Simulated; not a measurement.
# The substitutional impurity Tl_B in BP (F-43m) at charge −1, part 2 of 2

One charge state (−1) of a substitutional impurity in BP (F-43m), run in a cell of 54 host atoms with 1 B taken out and 1 Tl put in.

Plane-wave PAW DFT, r2SCAN; relaxation and single points of a defect supercell at fixed charge in a uniform background.

So far: The structure; Relaxing the atoms, r2SCAN.

**2. Relaxing the atoms, r2SCAN (continued)**

Level of this step: plane-wave PAW DFT, r2SCAN; relaxation of all atoms of a defect supercell at fixed charge in a uniform background; PAW set soft_1.

The steps of the relaxation:

```csv
step,energy less that of the first step (eV),largest force component (eV/Å)
1,0.0000,12.6428
2,-7.4240,4.0443
3,-10.1807,0.2402
4,-10.2121,0.1158
5,-10.2144,0.0204
6,-10.2145,0.0099
```

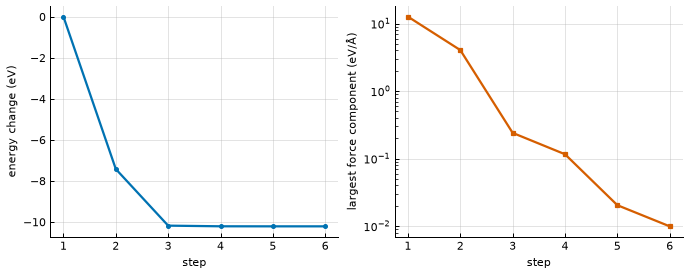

Energy and largest force along the relaxation.

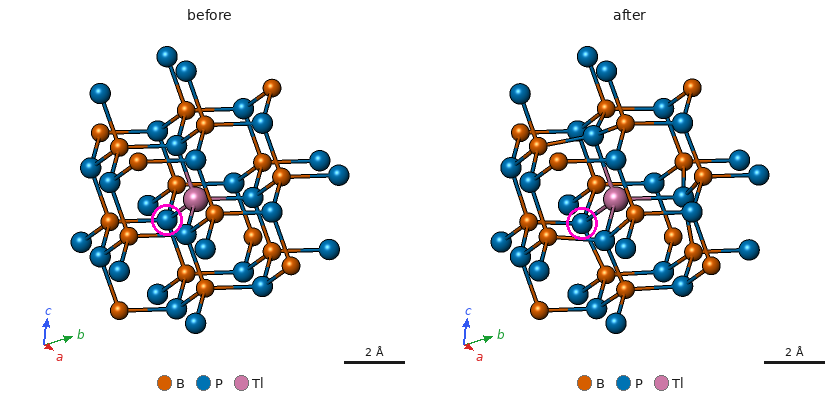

Before and after: the atoms that start within 5 Å of the centre. P22, which moves most, is ringed if it is among them.

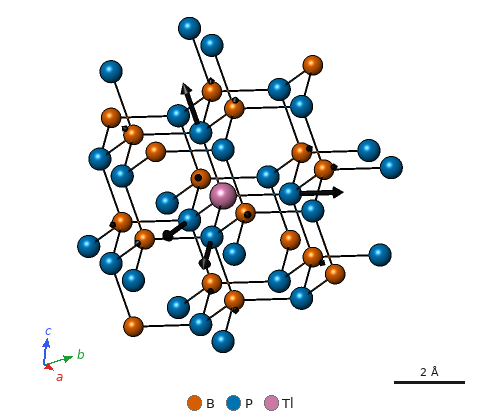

Displacements in the relaxation from the typed sites near the centre, exaggerated, the mean shift taken out; the longest in the cell stands for 0.36 Å.

The atoms that moved most (Å, from the sites as typed, ahead of the random displacement, the mean shift of all atoms taken out):

```csv
atom,dx,dy,dz,length
P22,-0.205,-0.205,-0.205,0.355
P28,0.205,-0.203,0.205,0.354
P40,-0.203,0.205,0.205,0.354
P24,0.205,0.205,-0.203,0.354
B53,0.039,0.000,0.039,0.055
B11,0.000,0.039,0.039,0.055
B43,0.039,0.039,0.000,0.055
B51,0.002,-0.037,0.039,0.054
```

The largest force component ends at 0.0099 eV/Å, within the tolerance of 0.02 eV/Å. The energy fell by 10.21 eV, counted from the randomly displaced start.

Neighbours of Tl47 at the end:

```csv
atom,distance (Å)
P40,2.318
P24,2.318
P28,2.318
P22,2.319
B45,3.259
B41,3.259
B29,3.259
B9,3.261
B5,3.261
B51,3.261
B37,3.261
B35,3.261
B25,3.261
B11,3.263
B53,3.263
B43,3.263
```

**3. Single point on the relaxed structure**

This run also reports how far each state near the gap is spread, and the spin density at the nuclei.

qm1_M1.point/input.yaml reads:

```yaml
crystal:
  checkpoint: "../qm1_M1.relax.run"
  host: checkpoint
total_charge: -1
basis:
  ecutwfc: 500
  xc_grid: 2
hamiltonian:
  xc: r2scan
  pseudopotentials: { kind: paw, paw: { folder: soft_1 } }
kpoints:
  mp_grid: { grid: [2, 2, 2], shift: [0.5, 0.5, 0.5] }
magnetization:
  spin_polarized: true
  initial_magnetization: 1
  spin_locking: { lock_magnetization: hard }
scf:
  occupations: { method: fixed }
  max_iter: 100
output:
  forces: true
  eigenvalues: true
  charged_corrections:
    epsilon: 9.31
    static_epsilon: 9.42
    defect_position: [0.666667, 0.333333, 0.666667]
  eigenstates: { localisation: true }
  populations: true
  efg: {}
checkpoint:
  read: "../qm1_M1.relax.run"
  write: "../qm1_M1.point.run"
  compress: false
  write_wavefunctions: false
  write_every: 100000
```

On the command line:

```
dft run input.yaml --threads 4 --pin off --max-ram 7536MiB --backend cpu --events-out ev --progress --plain --runs-dir out
```

Numbers of over 12 decimals in the logs are rounded to 6 here.

The log of the run:

```text
[...]
Warning: the atoms were moved onto the symmetric positions of the space group found under crystal.symmetry.tolerance 1.0e-5 (fractional; [...]
[...]
Warning: checkpoint.read: the run can stay near the saved state's solution: 44 site(s) moved relative to the saved geometry (max |Δs| = 7.690e-6 fractional); [...]
crystal.checkpoint: the structure is that of <dir>, a `relax` run, at its step 6: its result, under r2scan at a charge of -1 e; 54 atoms read, 0 with a starting moment; crystal.structure_sha256 for this input is
Tl: output.efg is read without spin–orbit coupling, which moves field gradients at and beside such atoms by some per cent and up to a factor of two; PAW files take it under magnetization.noncollinear and magnetization.spin_orbit
[...]
Crystal: 54 atoms, lattice volume = 630.129 Å³
Basis set: ecut = 500 eV, 16049 PW (Γ), exchange–correlation on 144×144×144 points (8 copies of the dense FFT grid, shifted against one another)
Bands: 168, of which v1, the nominal top of the filled ones, is band 114 counted from 1 (113 counted from 0)
Symmetry: 2 space group operations
[...]
k-points: 3 of 8 (time reversal used)
[...]
Starting moments: Σ|m| = 1 μB on 54 of 54 sites; this step starts from the density that it was given
[...]
SCF iter   1: F=—  HF=-36036.566841 eV  |F-HF|=—  |Δ(HF+E_count)|=         —  Δρ=6.53e-7 (↑6.53e-7 ↓6.43e-7)  dr2=1.15e-8  dr2_τ=2.43e-8  dr2_m=6.02e-11  M=1.000 μB ∫|m|=1.023 μB  β_m=1.20  ethr=1.28e-7  ⟨swp⟩=5.7  Hψ=6725  notcnv=0  defer=312
eigensolver tolerance schedule: the retry pair's looser diagonalisation over-reported the residual by 25275.79 of it (diagonalisation noise at an unbounded share of the residual, at the tolerance the schedule requests for it); [...]
[...]
SCF iter   2: F=—  HF=-36036.566625 eV  |F-HF|=—  |Δ(HF+E_count)|=   2.16e-4  Δρ=4.50e-7 (↑4.50e-7 ↓4.50e-7)  dr2=5.02e-9  dr2_τ=3.86e-11  dr2_m=8.07e-12  M=1.000 μB ∫|m|=1.023 μB  β_m=1.20  ethr=5.06e-12  ⟨swp⟩=20.5  Hψ=8717  notcnv=0  κ⁻¹=1.0e0(r=1)
SCF iter   3: F=-36036.566625 eV  HF=-36036.566625 eV  |F-HF|=7.86e-10  |Δ(HF+E_count)|=  6.98e-10  Δρ=3.46e-7 (↑3.46e-7 ↓3.46e-7)  dr2=2.92e-9  dr2_τ=1.08e-11  dr2_m=3.14e-13  M=1.000 μB ∫|m|=1.023 μB  ethr=2.21e-12  ⟨swp⟩=1.0  Hψ=1760  notcnv=0
SCF 1 converged in 3 iterations: F = -36036.566625 eV  dr2 = 2.92e-9
[...]
this state was not tested for a lower state beside it, because the mixer in use, unlike msr1, does not test its closes by its own steps (another_mixer; see scf.mixing.algorithm and scf.lower_state_search)
SCF converged after 3 iterations
Magnetization: 1.0000 μB (114.0000 up, 113.0000 down)
Absolute magnetization: 1.0228 μB (∫|ρ↑−ρ↓|, with the PAW one-centre terms)
[...]
Per-site moments (μB) at R_I (Å): [(0.00630826, 0.808347), (0.00431727, 0.787301), (0.00670665, 0.809159), [... 51 left out ...]
Free energy (F): -36036.566625 eV
[...]
Internal energy: -36036.566625 eV  (E = F + TS)
E sigma→0 (E₀):  -36036.566625 eV
Fermi energy:    11.302085 (↑ 11.302085, ↓ 10.001079) eV
[...]
--- Forces (eV/Å), atoms counted from 1 ---
  atom   1  B      0.00062928    -0.00038951    -0.00046638
  atom   2  P     -0.00099908    -0.00323631     0.00130922
  [... 8 atoms left out ...]
  atom  11  B     -0.00049461    -0.00148043    -0.00148043
  [... 10 atoms left out ...]
  atom  22  P      0.00113517     0.00117354     0.00117354
  [... 1 atom left out ...]
  atom  24  P      0.00395074     0.00273775    -0.00037911
  atom  25  B     -0.00029477     0.00128072     0.00088516
  [... 2 atoms left out ...]
  atom  28  P      0.00395074    -0.00037911     0.00273775
  [... 6 atoms left out ...]
  atom  35  B     -0.00029477     0.00088516     0.00128072
  [... 4 atoms left out ...]
  atom  40  P     -0.00080331     0.00414311     0.00414311
  [... 2 atoms left out ...]
  atom  43  B     -0.00152271    -0.00136050    -0.00147895
  [... 3 atoms left out ...]
  atom  47  Tl    -0.00672227    -0.00956958    -0.00956958
  [... 5 atoms left out ...]
  atom  53  B     -0.00152271    -0.00147895    -0.00136050
  [... 1 atom left out ...]
  max |Σ_I F_I| component: 1.32e-3 eV/Å
--- PAW observables at the nuclei: V_zz in 10²¹ V/m², potentials from the cell's mean, atoms counted from 1 ---
  [... 20 lines on atoms farther from the defect left out ...]
  atom  11  B  V_zz =    -0.353247   η = 0.0305   by run symmetry: allowed
            electrostatic potential = -326.723339 V   contact ρ = 485.116257 e/Å³   contact ρ_s (e/Å³): all electrons +0.108347, valence +0.100358
  [... 20 lines on atoms farther from the defect left out ...]
  atom  22  P  V_zz =    -1.893436   η = 0.0004   by run symmetry: allowed
[...]
atom  24  P  V_zz =    -2.396857   η = 0.0537   by run symmetry: allowed
[...]
atom  25  B  V_zz =    -0.390621   η = 0.1891   by run symmetry: allowed
[...]
atom  28  P  V_zz =    -2.396857   η = 0.0537   by run symmetry: allowed
[...]
atom  35  B  V_zz =    -0.390621   η = 0.1891   by run symmetry: allowed
[...]
atom  40  P  V_zz =    -2.395642   η = 0.0538   by run symmetry: allowed
[...]
atom  43  B  V_zz =    -0.353093   η = 0.0308   by run symmetry: allowed
[...]
atom  47  Tl V_zz =    +0.380852   η = 0.0748   by run symmetry: allowed
[...]
atom  53  B  V_zz =    -0.353093   η = 0.0308   by run symmetry: allowed
[...]
--- Charged-cell corrections in eV (Makov–Payne, q = -1.000 e, ε = 9.310 of the electrons, 9.420 with the ions) ---
[...]
E_corr1          = +0.260537  (monopole, q²α_M/2εL)
  F Makov-Payne    = n/a  (the rows are of the electrons' constant alone; dft place-levels tells what screens the charge)
[...]
--- Band table (eV; the first three rows and the last of 6) ---
[...]
[... further k-points left out ...]
--- Löwdin populations: 54 sites ---
  site symbol       q [e]    m [muB]
     0      B      3.6545     0.0172
     1      P      4.2737     0.0135
  [... 8 atoms left out ...]
    10      B      3.6683     0.0166
  [... 10 atoms left out ...]
    21      P      4.4829     0.0215
  [... 1 atom left out ...]
    23      P      4.4912     0.0189
    24      B      3.6655     0.0120
  [... 2 atoms left out ...]
    27      P      4.4912     0.0189
  [... 6 atoms left out ...]
    34      B      3.6655     0.0120
  [... 4 atoms left out ...]
    39      P      4.4911     0.0189
  [... 2 atoms left out ...]
    42      B      3.6683     0.0166
  [... 3 atoms left out ...]
    46     Tl     12.9581     0.0300
  [... 5 atoms left out ...]
    52      B      3.6683     0.0166
  [... 1 atom left out ...]
  spilling = 0.008861 (of n_electrons = 227.000000)
```

Wall time 2 min (4 threads of Arm Neoverse N1, shared host); peak memory 3.1 GiB; 7.6 min of CPU time.

From eigenstates.tsv, first k-point; energies on the run's zero. The participation number counts the atoms that a state is spread over, of 54; bands count from 0.

```csv
spin,band,energy (eV),occupation,participation,largest share on,share
down,107,8.303,1.00,45.7,B21,0.03
down,108,8.910,1.00,40.0,P40,0.06
down,109,8.910,1.00,40.0,P24,0.05
down,110,9.264,1.00,15.6,P22,0.18
down,111,10.001,1.00,18.0,P40,0.15
down,112,10.001,1.00,18.0,P24,0.12
down,113,11.382,0.00,53.1,Tl47,0.03
down,114,11.511,0.00,51.7,B21,0.03
down,115,11.511,0.00,51.7,P32,0.03
down,116,11.789,0.00,47.9,P30,0.03
down,117,11.789,0.00,47.9,P42,0.03
up,108,8.892,1.00,39.9,P40,0.06
up,109,8.892,1.00,39.9,P24,0.05
up,110,9.229,1.00,15.8,P22,0.17
up,111,9.976,1.00,18.3,P40,0.15
up,112,9.976,1.00,18.3,P24,0.12
up,113,11.302,1.00,52.7,Tl47,0.03
up,114,11.469,0.00,51.6,B21,0.03
up,115,11.469,0.00,51.6,P32,0.03
up,116,11.746,0.00,47.7,P30,0.03
up,117,11.746,0.00,47.7,P42,0.03
up,118,11.819,0.00,42.7,P22,0.04
```

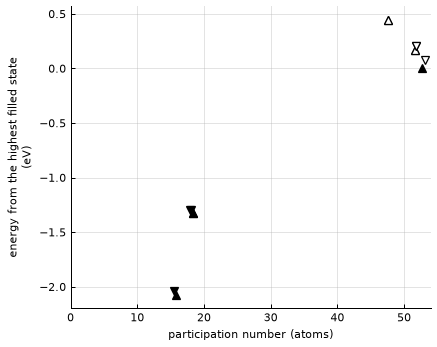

States next to the filling edge at the first k-point: energy against spread. Filled marks are occupied, open marks empty; triangles up and down are the spins.

Under r2SCAN at the first k-point of a 2×2×2 shifted mesh, the highest filled state is spin up, spread over 53 of 54 atoms, and the lowest empty one, 0.08 eV above it, is spin down, spread over 53 of 54 atoms.

Löwdin populations of the atoms near the centre, and their excess over far atoms of the same element, which can also hold differences between inequivalent host sites (the log counts sites from 0):

```csv
atom,distance from the centre (Å),electrons,excess
Tl47,0.00,12.958,-
P24,2.32,4.491,0.196
P28,2.32,4.491,0.196
P40,2.32,4.491,0.196
P22,2.32,4.483,0.188
B43,3.26,3.668,0.018
B53,3.26,3.668,0.018
B25,3.26,3.666,0.015
```

The atoms' spheres hold 0.28 of the 1 μB, none over 0.02 μB.

Isotropic hyperfine couplings from the contact spin densities (Fermi contact term with core polarisation, no dipolar part), the largest:

```csv
atom,isotope,distance from the centre (Å),contact spin density (e/Å³),A (MHz)
Tl47,205Tl,0.00,15.3,5928.8
P48,31P,5.89,0.229,61.5
P14,31P,5.89,0.165,44.2
P30,31P,3.76,0.151,40.6
P42,31P,3.76,0.151,40.6
P46,31P,3.76,0.151,40.6
P4,31P,4.94,0.139,37.4
P20,31P,4.94,0.139,37.4
P34,31P,4.94,0.139,37.4
P24,31P,2.32,0.126,33.9
```

From the caveats of place-levels on the r2SCAN run of this state at a 2×2×2 shifted mesh, each cut to its opening words:

- charge −1 (1 μB): it parts from the run at its places by a charge that spreads by about 3.3 Å along one vector (1.4 Å or more is wide), by its potential at epsilon 9.31, taken [...]
- charge −1 (1 μB): a band-filling correction moves a carrier to the host's band edge, which changes its energy by -0.356 eV
- charge −1 (1 μB): its alignment with the host at atomic sites is doubtful: the mean over the far sites moves by +0.1218 eV from their farther parts to their nearer, more than [...]
- charge −1 (1 μB): flagged: stability check not made

**4. Results**

```
charge                                                                 : −1
total moment                                                           : 1.00 μB, locked in the input
energy gained in the first finished relaxation of this state as set up : 10.21 eV, from the randomly displaced start
largest displacement from the ideal sites                              : 0.36 Å
neighbours of Tl47                                                     : P 2.32, P 2.32, P 2.32, P 2.32, B 3.26, B 3.26, B 3.26, B 3.26, B 3.26, B 3.26, B 3.26, B 3.26, B 3.26, B 3.26 Å
move of Tl47 off its site                                              : 0.00 Å
highest filled state at the first k-point                              : spin up, spread over 53 of 54 atoms
lowest empty state at the first k-point                                : 0.08 eV above it, spin down, spread over 53 of 54 atoms
```

In words: At charge −1 the cell relaxes by 10.21 eV from its start (a figure that depends in part on that start) in its first finished relaxation; after the last one (r2SCAN) atoms stand up to 0.36 Å from the ideal sites; at the first k-point the highest filled state is spread over 53 of 54 atoms and the lowest empty one lies 0.08 eV above it. place-levels (r2SCAN) holds charge −1 at 1 μB, and puts (0/−1) at 1.44 eV (with band filling) (no change of the lowest state) and (−1/−2) at 1.44 eV (with band filling) (no change of the lowest state) above the valence top, with a gap of 1.41 eV. The energy fell by 10.214 eV from the randomly displaced start; against the sites as typed, P22 ends farthest off, by 0.36 Å, once the mean shift is taken out. Against a neutral run at the same places, place-levels reads the difference in charge as wide (3.27 Å where it is widest against the cell, wide from 1.36 Å); the carrier so read can be that of either run. Under r2SCAN at a 2×2×2 shifted mesh, the place-levels run that reads this state adds a band-filling term of -0.36 eV, which it does where it finds carriers beyond a band edge of the host. Under r2SCAN the spin or a carrier reads as spread out; as far as it is, those hyperfine couplings shrink as the cell grows and aren't those of a centre alone. What this leaves open: r2SCAN makes the gap too small and tends to spread out bound carriers; spin–orbit coupling, which can matter with heavy atoms, is left out.

[Logs are printed without paths, hosts, clocks, repeated set-up lines and the standing remarks that a program may print on its own settings, such as how far it seeks lower states.]

[Hosts, paths, dates, database ids (printed as entryN), source tags and the programs' standing remarks are cut or masked in the printed files.]

[A defect's name tells the site on which it was built; relaxed atoms can leave that site.]

[For some hosts the program warned that the k-mesh of the response run may be too coarse for force constants and the static dielectric constant; such warnings are not shown here.]
